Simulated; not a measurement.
# C₂H₆F₂Si: single points with varied inputs

How do the results and run time of C₂H₆F₂Si respond when the settings are drawn wide?

Computed with an electronic-structure code, Gaussian basis. Level: the settings change from run to run.

### Step 1. The geometry

The geometry comes from an earlier relaxation with PBE0-D4 in a triple-zeta def2 set; it is a stationary point, not always the lowest conformer.

SMILES `FC(F)C[SiH3]`, 11 atoms, charge 0, spin multiplicity 1.

Atoms are counted from 1 here; the program's logs count them from 0.

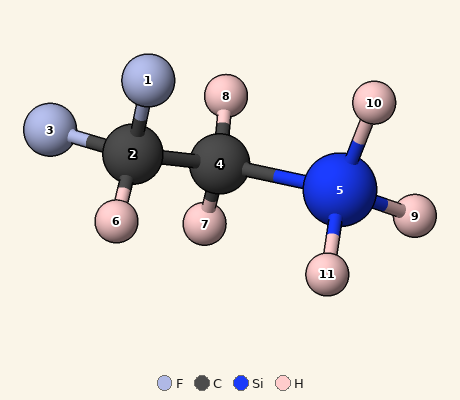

The structure; fluorine light blue, carbon dark grey, silicon blue, hydrogen pink; atoms are numbered from 1 in the order of the file.

### Step 2. BLYP/aug-cc-pVTZ

This run has charge +1, multiplicity 2, high accuracy.

The input, in.yaml:

```yaml
crystal:
  periodic: [false, false, false]
  atoms:
    - {symbol: F, position_ang: [-0.634587, -0.175464, 1.902308]}
    - {symbol: C, position_ang: [0.514418, -0.433395, 1.216699]}
    - {symbol: F, position_ang: [1.040013, -1.570451, 1.750005]}
    - {symbol: C, position_ang: [0.225221, -0.614150, -0.243578]}
    - {symbol: Si, position_ang: [-0.608258, 0.871015, -1.057027]}
    - {symbol: H, position_ang: [1.215342, 0.381078, 1.429799]}
    - {symbol: H, position_ang: [1.169890, -0.812629, -0.758048]}
    - {symbol: H, position_ang: [-0.405559, -1.500303, -0.363229]}
    - {symbol: H, position_ang: [-0.605507, 0.662191, -2.527819]}
    - {symbol: H, position_ang: [-2.005162, 1.029320, -0.585527]}
    - {symbol: H, position_ang: [0.159686, 2.105685, -0.743084]}
basis:
  gaussian: {orbitals: aug-cc-pVTZ}
total_charge: 1
magnetization: {spin_polarized: true, initial_magnetization: 1}
hamiltonian: {xc: {name: BLYP}}
accuracy: high
```

Run with:

```console
$ dft run in.yaml --threads 4 --pin off --events-out ev --progress --plain --max-ram 10444MiB
```

Log:

```text
Functional definition: BLYP
  name "BLYP"
  cite "Becke, Phys. Rev. A 38, 3098 (1988) doi:10.1103/PhysRevA.38.3098"
  cite "Lee, Yang & Parr, Phys. Rev. B 37, 785 (1988) doi:10.1103/PhysRevB.37.785"
  parameter beta = 0.0042
  parameter a = 0.04918
  parameter b = 0.132
  parameter c = 0.2533
  parameter d = 0.349
  exchange = b88_x(beta = beta)
  correlation = lyp_c(a = a, b = b, c = c, d = d)
5755 factors; integrals over basis functions are off by at most 3.8e-9 eV
mean field evaluation 1: about -15452.9757 eV, gradient 7.1e1 eV
mean field evaluation 2: about -15142.3607 eV, gradient 2.2e2 eV
mean field evaluation 4: about -15466.8752 eV, gradient 4.3e1 eV
mean field evaluation 8: about -15472.8569 eV, gradient 1.1e1 eV
mean field evaluation 16: about -15473.7022 eV, gradient 4.2e0 eV
mean field evaluation 32: about -15472.2134 eV, gradient 1.2e1 eV
mean field evaluation 64: about -15473.6612 eV, gradient 3.6e0 eV
mean field -15473.86972782 eV, -568.6542239317 hartree, gradient 2.4e-8 eV, S^2 0.751878; 8 other end points of the search recorded, 0 dependent functions left out
reference -15473.86979921 eV, -568.6542265552 hartree; 25, 24 occupied and 347, 348 virtual orbitals, 5755 factors
Total energy: -15473.86979921 eV, -568.6542265552 hartree
```

Wall time 1.8 min (4 threads of Arm Neoverse V2, shared host); peak memory 5.4 GiB.

⟨S²⟩ 0.752.

### Step 3. B3LYP/def2-TZVPP

Set apart from the defaults: charge +1, multiplicity 2, coordinates scaled by 1.25, D3(BJ) with three-body dispersion.

The input, in.yaml:

```yaml
crystal:
  periodic: [false, false, false]
  atoms:
    - {symbol: F, position_ang: [-0.793233, -0.219330, 2.377885]}
    - {symbol: C, position_ang: [0.643022, -0.541743, 1.520874]}
    - {symbol: F, position_ang: [1.300016, -1.963064, 2.187506]}
    - {symbol: C, position_ang: [0.281526, -0.767687, -0.304472]}
    - {symbol: Si, position_ang: [-0.760323, 1.088769, -1.321283]}
    - {symbol: H, position_ang: [1.519178, 0.476348, 1.787249]}
    - {symbol: H, position_ang: [1.462363, -1.015786, -0.947561]}
    - {symbol: H, position_ang: [-0.506949, -1.875379, -0.454036]}
    - {symbol: H, position_ang: [-0.756884, 0.827739, -3.159774]}
    - {symbol: H, position_ang: [-2.506452, 1.286650, -0.731909]}
    - {symbol: H, position_ang: [0.199608, 2.632106, -0.928855]}
basis:
  gaussian: {orbitals: def2-TZVPP}
total_charge: 1
magnetization: {spin_polarized: true, initial_magnetization: 1}
hamiltonian: {xc: {name: B3LYP}, dispersion: d3bjatm}
output: {forces: true}
```

Launched as before.

Log:

```text
Functional definition: B3LYP
  name "B3LYP"
  cite "Stephens, Devlin, Chabalowski & Frisch, J. Phys. Chem. 98, 11623 (1994) doi:10.1021/j100096a001"
  cite "Becke, Phys. Rev. A 38, 3098 (1988) doi:10.1103/PhysRevA.38.3098"
  cite "Lee, Yang & Parr, Phys. Rev. B 37, 785 (1988) doi:10.1103/PhysRevB.37.785"
  cite "Vosko, Wilk & Nusair, Can. J. Phys. 58, 1200 (1980) doi:10.1139/p80-159"
  parameter a0 = 0.2
  parameter ax = 0.72
  parameter ac = 0.81
  exchange = (1 - a0 - ax)*slater_x + ax*b88_x + a0*exact_x
  correlation = (1 - ac)*vwn_rpa_c + ac*lyp_c
1317 factors; their error is unknown
mean field evaluation 1: about -15449.5811 eV, gradient 6.4e1 eV
mean field evaluation 2: about -14842.9487 eV, gradient 2.3e2 eV
mean field evaluation 4: about -15463.6176 eV, gradient 2.1e1 eV
mean field evaluation 8: about -15466.7907 eV, gradient 2.3e0 eV
mean field evaluation 16: about -15466.8434 eV, gradient 7.3e-1 eV
mean field evaluation 32: about -15467.2725 eV, gradient 1.7e-5 eV
mean field -15467.27251905 eV, -568.4117809811 hartree, gradient 1.7e-5 eV, S^2 0.756447; 8 other end points of the search recorded, 0 dependent functions left out
the calculation of the forces begins
reference -15467.27281722 eV, -568.4117919388 hartree; 25, 24 occupied and 225, 226 virtual orbitals, 1317 factors
Total energy: -15467.65380421 eV, -568.4257929525 hartree
Atom 0 at    -0.793233    -0.219330     2.377885 Å, force     4.836366    -1.248577    -3.140062 eV/Å
Atom 1 at     0.643022    -0.541743     1.520874 Å, force    -0.297314     0.745413     2.284735 eV/Å
Atom 2 at     1.300016    -1.963064     2.187506 Å, force    -2.426655     4.599627    -2.716204 eV/Å
Atom 3 at     0.281526    -0.767687    -0.304472 Å, force     2.012759    -4.694037     1.410406 eV/Å
Atom 4 at    -0.760323     1.088769    -1.321283 Å, force    -1.546534     2.577437    -1.297081 eV/Å
Atom 5 at     1.519178     0.476348     1.787249 Å, force    -2.922389    -3.518342    -0.660945 eV/Å
Atom 6 at     1.462363    -1.015786    -0.947561 Å, force    -3.657847     1.210246     1.839044 eV/Å
Atom 7 at    -0.506949    -1.875379    -0.454036 Å, force     2.052031     3.763732     0.300966 eV/Å
Atom 8 at    -0.756884     0.827739    -3.159774 Å, force     0.232128    -0.026792     3.029723 eV/Å
Atom 9 at    -2.506452     1.286650    -0.731909 Å, force     2.926696    -0.687450    -0.697487 eV/Å
Atom 10 at     0.199608     2.632106    -0.928855 Å, force    -1.209241    -2.721257    -0.353095 eV/Å
Dipole moment:     0.063648     0.703121    -1.604364 e Å
```

Run time: 13 s. Hardware: 4 threads of Arm Neoverse V2, shared host; peak memory 0.81 GiB.

Largest force 5.900 eV/Å, ⟨S²⟩ 0.756.

### Step 4. SVWN5/aug-pcseg-2

Options: unrestricted orbitals, finite nuclei.

The input, in.yaml:

```yaml
crystal:
  periodic: [false, false, false]
  atoms:
    - {symbol: F, position_ang: [-0.634587, -0.175464, 1.902308]}
    - {symbol: C, position_ang: [0.514418, -0.433395, 1.216699]}
    - {symbol: F, position_ang: [1.040013, -1.570451, 1.750005]}
    - {symbol: C, position_ang: [0.225221, -0.614150, -0.243578]}
    - {symbol: Si, position_ang: [-0.608258, 0.871015, -1.057027]}
    - {symbol: H, position_ang: [1.215342, 0.381078, 1.429799]}
    - {symbol: H, position_ang: [1.169890, -0.812629, -0.758048]}
    - {symbol: H, position_ang: [-0.405559, -1.500303, -0.363229]}
    - {symbol: H, position_ang: [-0.605507, 0.662191, -2.527819]}
    - {symbol: H, position_ang: [-2.005162, 1.029320, -0.585527]}
    - {symbol: H, position_ang: [0.159686, 2.105685, -0.743084]}
basis:
  gaussian: {orbitals: aug-pcseg-2, nuclear_model: gaussian}
magnetization: {spin_polarized: true, initial_magnetization: 0}
hamiltonian: {xc: {name: SVWN5}}
```

Same command.

Log:

```text
Functional definition: SVWN5
  name "SVWN5"
  cite "Dirac, Proc. Camb. Phil. Soc. 26, 376 (1930) doi:10.1017/S0305004100016108"
  cite "Slater, Phys. Rev. 81, 385 (1951) doi:10.1103/PhysRev.81.385"
  cite "Vosko, Wilk & Nusair, Can. J. Phys. 58, 1200 (1980) doi:10.1139/p80-159"
  exchange = slater_x
  correlation = vwn5_c
1502 factors; their error is unknown
mean field evaluation 1: about -15390.7885 eV, gradient 4.7e1 eV
mean field evaluation 2: about -15376.0934 eV, gradient 6.6e1 eV
mean field evaluation 4: about -15400.6939 eV, gradient 5.3e0 eV
mean field evaluation 8: about -15400.7732 eV, gradient 2.1e-1 eV
mean field evaluation 16: about -15400.7205 eV, gradient 6.6e-4 eV
mean field -15400.72053324 eV, -565.9660406133 hartree, gradient 9.3e-6 eV, S^2 0.000000; 0 other end points of the search recorded, 0 dependent functions left out
reference -15400.72060054 eV, -565.9660430866 hartree; 25, 25 occupied and 347, 347 virtual orbitals, 1502 factors
Total energy: -15400.72060054 eV, -565.9660430866 hartree
```

Run time: 3.6 s. Hardware: 4 threads of Arm Neoverse V2, shared host; peak memory 0.75 GiB.

⟨S²⟩ 0.000.

### Step 5. PBE/def2-TZVPD

This run has charge -1, multiplicity 2, D3(BJ) with three-body dispersion, high accuracy.

in.yaml: that of step 4 with these lines changed.

```diff
@@ -15,4 +15,6 @@
 basis:
-  gaussian: {orbitals: aug-pcseg-2, nuclear_model: gaussian}
-magnetization: {spin_polarized: true, initial_magnetization: 0}
-hamiltonian: {xc: {name: SVWN5}}
+  gaussian: {orbitals: def2-TZVPD}
+total_charge: -1
+magnetization: {spin_polarized: true, initial_magnetization: 1}
+hamiltonian: {xc: {name: PBE}, dispersion: d3bjatm}
+accuracy: high
```

Launched as before.

Log:

```text
Functional definition: PBE
  name "PBE"
  cite "Perdew, Burke & Ernzerhof, Phys. Rev. Lett. 77, 3865 (1996) doi:10.1103/PhysRevLett.77.3865"
  parent pbe
  parameter kappa = 0.804
  parameter beta = 0.06672455060314922
  exchange = pbe_x(kappa = kappa, mu = beta*pi^2/3)
  correlation = pbe_c(beta = beta)
4199 factors; integrals over basis functions are off by at most 4.0e-9 eV
mean field evaluation 1: about -15465.7747 eV, gradient 3.8e1 eV
mean field evaluation 2: about -15451.7822 eV, gradient 6.5e1 eV
mean field evaluation 4: about -15473.3616 eV, gradient 4.8e0 eV
mean field evaluation 8: about -15473.4626 eV, gradient 4.1e-1 eV
mean field evaluation 16: about -15473.4653 eV, gradient 6.0e-3 eV
mean field evaluation 32: about -15473.4653 eV, gradient 5.9e-6 eV
mean field evaluation 64: about -15473.3903 eV, gradient 1.1e0 eV
mean field -15473.46529380 eV, -568.6393612558 hartree, gradient 1.5e-8 eV, S^2 0.750343; 10 other end points of the search recorded, 0 dependent functions left out
reference -15473.46529776 eV, -568.6393614014 hartree; 26, 25 occupied and 225, 226 virtual orbitals, 4199 factors
Total energy: -15473.66994395 eV, -568.6468820098 hartree
```

Wall time 57 s (4 threads of Arm Neoverse V2, shared host); peak memory 2 GiB.

⟨S²⟩ 0.750.

### Step 6. SPW92/def2-mTZVP

Set apart from the defaults: charge -1, multiplicity 2, restricted open-shell orbitals.

in.yaml: that of step 5 with these lines changed.

```diff
@@ -15,6 +15,6 @@
 basis:
-  gaussian: {orbitals: def2-TZVPD}
+  gaussian: {orbitals: def2-mTZVP}
 total_charge: -1
-magnetization: {spin_polarized: true, initial_magnetization: 1}
-hamiltonian: {xc: {name: PBE}, dispersion: d3bjatm}
-accuracy: high
+magnetization: {spin_polarized: false, initial_magnetization: 1}
+hamiltonian: {xc: {name: SPW92}}
+output: {forces: true}
```

The command is unchanged.

Log:

```text
Functional definition: SPW92
  name "SPW92"
  cite "Dirac, Proc. Camb. Phil. Soc. 26, 376 (1930) doi:10.1017/S0305004100016108"
  cite "Slater, Phys. Rev. 81, 385 (1951) doi:10.1103/PhysRev.81.385"
  cite "Perdew & Wang, Phys. Rev. B 45, 13244 (1992) doi:10.1103/PhysRevB.45.13244"
  exchange = slater_x
  correlation = pw_c
1132 factors; their error is unknown
mean field evaluation 1: about -15390.1093 eV, gradient 5.6e1 eV
mean field evaluation 2: about -15372.4567 eV, gradient 1.0e2 eV
mean field evaluation 4: about -15397.7299 eV, gradient 6.7e0 eV
mean field evaluation 8: about -15397.8338 eV, gradient 2.2e-1 eV
mean field evaluation 16: about -15397.7969 eV, gradient 2.8e-3 eV
mean field evaluation 32: about -15397.3375 eV, gradient 4.7e0 eV
mean field evaluation 64: about -15397.1734 eV, gradient 1.8e0 eV
mean field -15397.79688621 eV, -565.8585985666 hartree, gradient 3.0e-5 eV, S^2 0.750000; 9 other end points of the search recorded, 0 dependent functions left out
the calculation of the forces begins
reference -15397.79692308 eV, -565.8585999215 hartree; 26, 25 occupied and 90, 91 virtual orbitals, 1132 factors
Total energy: -15397.79692308 eV, -565.8585999215 hartree
Atom 0 at    -0.634587    -0.175464     1.902308 Å, force    -0.341840     0.107892     0.546475 eV/Å
Atom 1 at     0.514418    -0.433395     1.216699 Å, force    -0.560208    -0.178327    -1.378190 eV/Å
Atom 2 at     1.040013    -1.570451     1.750005 Å, force     0.360283    -0.579225     0.540112 eV/Å
Atom 3 at     0.225221    -0.614150    -0.243578 Å, force    -0.179359     0.227926     1.168727 eV/Å
Atom 4 at    -0.608258     0.871015    -1.057027 Å, force    -0.121385     0.754529    -0.365719 eV/Å
Atom 5 at     1.215342     0.381078     1.429799 Å, force     0.359942     0.398789    -0.001545 eV/Å
Atom 6 at     1.169890    -0.812629    -0.758048 Å, force     0.729551    -0.047169    -0.425360 eV/Å
Atom 7 at    -0.405559    -1.500303    -0.363229 Å, force    -0.314941    -0.403694    -0.137892 eV/Å
Atom 8 at    -0.605507     0.662191    -2.527819 Å, force     0.129858    -0.279958    -0.411642 eV/Å
Atom 9 at    -2.005162     1.029320    -0.585527 Å, force    -0.363245    -0.236718     0.306932 eV/Å
Atom 10 at     0.159686     2.105685    -0.743084 Å, force     0.301344     0.235956     0.158103 eV/Å
Dipole moment:     0.241135    -0.494662     0.812955 e Å
```

Run time: 2 s. Hardware: 4 threads of Arm Neoverse V2, shared host.

Largest force 1.498 eV/Å.

### Step 7. wB97M-V/aug-pcseg-2

in.yaml: that of step 6 with these lines changed.

```diff
@@ -15,6 +15,4 @@
 basis:
-  gaussian: {orbitals: def2-mTZVP}
-total_charge: -1
-magnetization: {spin_polarized: false, initial_magnetization: 1}
-hamiltonian: {xc: {name: SPW92}}
+  gaussian: {orbitals: aug-pcseg-2}
+hamiltonian: {xc: {name: wB97M-V}}
 output: {forces: true}
```

Same command.

Log:

```text
Functional definition: wB97M-V
  name "wB97M-V"
  cite "Mardirossian & Head-Gordon, J. Chem. Phys. 144, 214110 (2016) doi:10.1063/1.4952647"
  cite "Becke, J. Chem. Phys. 107, 8554 (1997) doi:10.1063/1.475007"
  cite "Vydrov & Van Voorhis, J. Chem. Phys. 133, 244103 (2010) doi:10.1063/1.3521275"
  # Of w^i u^j: cxij and so on, Table III.
  parameter omega = 0.3/bohr
  parameter cx = 0.15
  parameter cx01 = 1.007
  parameter cx10 = 0.259
  parameter css00 = 0.443
  parameter css04 = -1.437
  parameter css10 = -4.535
  parameter css20 = -3.390
  parameter css43 = 4.278
  parameter cos00 = 1.000
  parameter cos10 = 1.358
  parameter cos20 = 2.924
  parameter cos21 = -8.812
  parameter cos60 = -1.390
  parameter cos61 = 9.142
  parameter b = 6.0
  parameter c = 0.01
  gx(w, u) = 1 - cx + cx01*u + cx10*w
  gss(w, u) = css00 + css04*u^4 + css10*w + css20*w^2 + css43*w^4*u^3
  gos(w, u) = cos00 + cos10*w + (cos20 + cos21*u)*w^2 + (cos60 + cos61*u)*w^6
  exchange = spin_sum(e_x_unif_sr(omega)*gx(b97_w, b97_u_x)) + cx*exact_x_sr(omega) + exact_x_lr(omega)
  correlation = spin_sum(e_c_pw_mod_same_spin*gss(b97_w, b97_u_same))
      + integral(e_c_pw_mod_opposite_spin*gos(b97_w_opposite, b97_u_opposite)) + vv10(b, c)
1509 factors; their error is unknown
656 factors; integrals over basis functions are off by at most 3.7e-5 eV
mean field evaluation 1: about -15479.7839 eV, gradient 4.4e1 eV
mean field evaluation 2: about -15481.3411 eV, gradient 3.6e1 eV
mean field evaluation 4: about -15483.4963 eV, gradient 2.1e0 eV
mean field evaluation 8: about -15483.5107 eV, gradient 4.3e-2 eV
mean field evaluation 16: about -15483.5098 eV, gradient 8.9e-5 eV
mean field -15483.50981308 eV, -569.0084905308 hartree, gradient 8.9e-5 eV, S^2 0.000000; 0 other end points of the search recorded, 0 dependent functions left out
the calculation of the forces begins
reference -15483.50989749 eV, -569.0084936329 hartree; 25, 25 occupied and 347, 347 virtual orbitals, 1509 factors
Total energy: -15483.50989749 eV, -569.0084936329 hartree
Atom 0 at    -0.634587    -0.175464     1.902308 Å, force    -0.226173     0.044289     0.123346 eV/Å
Atom 1 at     0.514418    -0.433395     1.216699 Å, force     0.257726     0.292811    -0.165888 eV/Å
Atom 2 at     1.040013    -1.570451     1.750005 Å, force     0.084010    -0.210413     0.104515 eV/Å
Atom 3 at     0.225221    -0.614150    -0.243578 Å, force    -0.016950    -0.075925    -0.155227 eV/Å
Atom 4 at    -0.608258     0.871015    -1.057027 Å, force    -0.070319     0.110471    -0.065982 eV/Å
Atom 5 at     1.215342     0.381078     1.429799 Å, force    -0.092723    -0.103946    -0.014629 eV/Å
Atom 6 at     1.169890    -0.812629    -0.758048 Å, force    -0.080721     0.014955     0.052993 eV/Å
Atom 7 at    -0.405559    -1.500303    -0.363229 Å, force     0.057617     0.071080     0.021737 eV/Å
Atom 8 at    -0.605507     0.662191    -2.527819 Å, force     0.002316     0.017189     0.166319 eV/Å
Atom 9 at    -2.005162     1.029320    -0.585527 Å, force     0.160275    -0.023927    -0.045424 eV/Å
Atom 10 at     0.159686     2.105685    -0.743084 Å, force    -0.075059    -0.136583    -0.021760 eV/Å
Dipole moment:     0.149694     0.133111    -0.357786 e Å
```

Run time: 20 s. Hardware: 4 threads of Arm Neoverse V2, shared host; peak memory 2 GiB.

Largest force 0.424 eV/Å, dipole 1.97 D.

### Step 8. PBE/cc-pVTZ-DK

Set apart from the defaults: charge -1, multiplicity 2, atoms shaken by 0.15 Å, D3(BJ) with three-body dispersion.

The input, in.yaml:

```yaml
crystal:
  periodic: [false, false, false]
  atoms:
    - {symbol: F, position_ang: [-0.727477, -0.231146, 2.001130]}
    - {symbol: C, position_ang: [0.696990, -0.426845, 1.229032]}
    - {symbol: F, position_ang: [1.310089, -1.327836, 1.854010]}
    - {symbol: C, position_ang: [0.084982, -0.861173, -0.216911]}
    - {symbol: Si, position_ang: [-0.743831, 0.777404, -1.132887]}
    - {symbol: H, position_ang: [1.250319, 0.547797, 1.325773]}
    - {symbol: H, position_ang: [1.229538, -1.067171, -0.821810]}
    - {symbol: H, position_ang: [-0.587605, -1.567108, -0.489885]}
    - {symbol: H, position_ang: [-0.675920, 0.561061, -2.406766]}
    - {symbol: H, position_ang: [-2.020382, 1.001435, -0.519271]}
    - {symbol: H, position_ang: [0.260713, 1.917053, -0.726837]}
basis:
  gaussian: {orbitals: cc-pVTZ-DK}
total_charge: -1
magnetization: {spin_polarized: true, initial_magnetization: 1}
hamiltonian: {xc: {name: PBE}, dispersion: d3bjatm}
output: {forces: true}
```

The command is unchanged.

Log:

```text
Functional definition: PBE
  name "PBE"
  cite "Perdew, Burke & Ernzerhof, Phys. Rev. Lett. 77, 3865 (1996) doi:10.1103/PhysRevLett.77.3865"
  parent pbe
  parameter kappa = 0.804
  parameter beta = 0.06672455060314922
  exchange = pbe_x(kappa = kappa, mu = beta*pi^2/3)
  correlation = pbe_c(beta = beta)
1251 factors; their error is unknown
mean field evaluation 1: about -15485.2508 eV, gradient 3.6e1 eV
mean field evaluation 2: about -15449.7078 eV, gradient 8.6e1 eV
mean field evaluation 4: about -15488.4482 eV, gradient 2.4e1 eV
mean field evaluation 8: about -15492.1242 eV, gradient 1.2e0 eV
mean field evaluation 16: about -15492.0685 eV, gradient 2.8e-2 eV
mean field evaluation 32: about -15492.0685 eV, gradient 1.2e-5 eV
mean field -15492.06845454 eV, -569.3230148032 hartree, gradient 1.2e-5 eV, S^2 0.752133; 5 other end points of the search recorded, 0 dependent functions left out
the calculation of the forces begins
reference -15492.06849844 eV, -569.3230164165 hartree; 26, 25 occupied and 212, 213 virtual orbitals, 1251 factors
Total energy: -15492.27082277 eV, -569.3304516983 hartree
Relativity: scalar
Atom 0 at    -0.727477    -0.231146     2.001130 Å, force     1.914429     0.007491    -0.171791 eV/Å
Atom 1 at     0.696990    -0.426845     1.229032 Å, force    -5.712228     1.981358    -3.540214 eV/Å
Atom 2 at     1.310089    -1.327836     1.854010 Å, force     2.175285    -3.320739     2.652100 eV/Å
Atom 3 at     0.084982    -0.861173    -0.216911 Å, force     6.904696     4.981657     0.225072 eV/Å
Atom 4 at    -0.743831     0.777404    -1.132887 Å, force     1.412218     0.699370     5.268817 eV/Å
Atom 5 at     1.250319     0.547797     1.325773 Å, force    -0.664120    -0.401570    -0.559091 eV/Å
Atom 6 at     1.229538    -1.067171    -0.821810 Å, force    -2.783702     0.397539     1.047445 eV/Å
Atom 7 at    -0.587605    -1.567108    -0.489885 Å, force    -2.073757    -3.040063     0.187219 eV/Å
Atom 8 at    -0.675920     0.561061    -2.406766 Å, force    -0.073147    -0.930207    -5.454476 eV/Å
Atom 9 at    -2.020382     1.001435    -0.519271 Å, force    -1.245293     0.055034     0.263752 eV/Å
Atom 10 at     0.260713     1.917053    -0.726837 Å, force     0.145619    -0.429870     0.081166 eV/Å
Dipole moment:     0.477412    -0.443654     0.603568 e Å
```

It took 6.5 s on 4 threads of Arm Neoverse V2, shared host; peak memory 0.47 GiB.

Largest force 8.517 eV/Å, ⟨S²⟩ 0.752.

[end of part 1 of 2]
